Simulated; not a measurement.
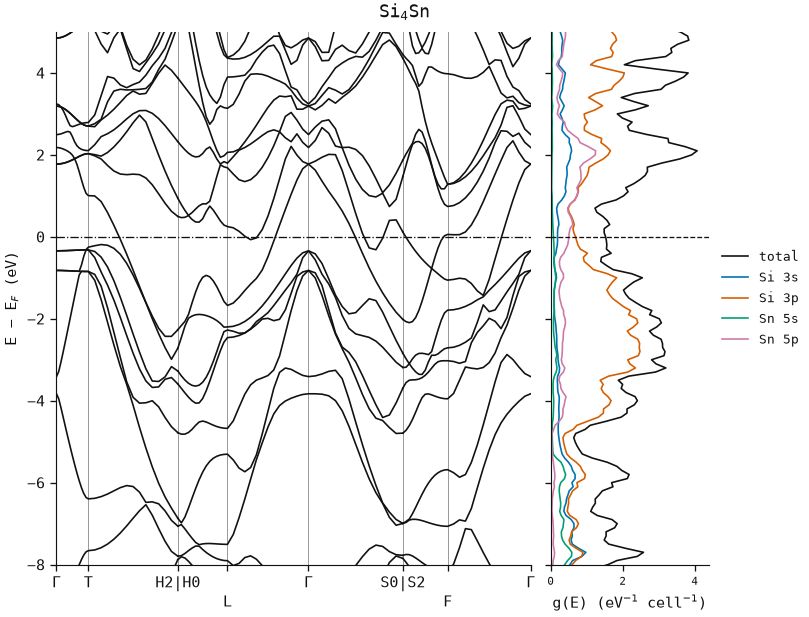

Band structure and density of states. Energies are counted from the Fermi level. The partial curves are projected on Löwdin-orthogonalised atomic shells.

What lattice type does the k path imply?

A rhombohedral lattice: the path Γ–T–H2|H0–L–Γ–S0|S2–F–Γ runs through the special points of its Brillouin zone.

System: Si₄Sn, space group R-3m, 5 atoms in the cell.

Level of theory: DFT PBE, scalar-relativistic, plane waves, PAW, no spin polarisation, 12×12×12 k mesh, 420 eV cutoff, Gaussian smearing of 0.1 eV.

Is there a gap at the Fermi level?

A metal: 2 bands cross the Fermi level along this path.

What is the density of states at the Fermi level?

The density of states at the Fermi level is about 1.5 per eV and cell (mean within 0.25 eV), or 0.3 per atom.

The structure is an invented one, so it need not be a known or stable phase.

The PBE single point behind this (5 atoms in its input) took 2.1 min (wall time) on one thread of Intel Xeon at 2.7 GHz, with a peak memory of 0.86 GiB. The host was shared, and the program was a development build.
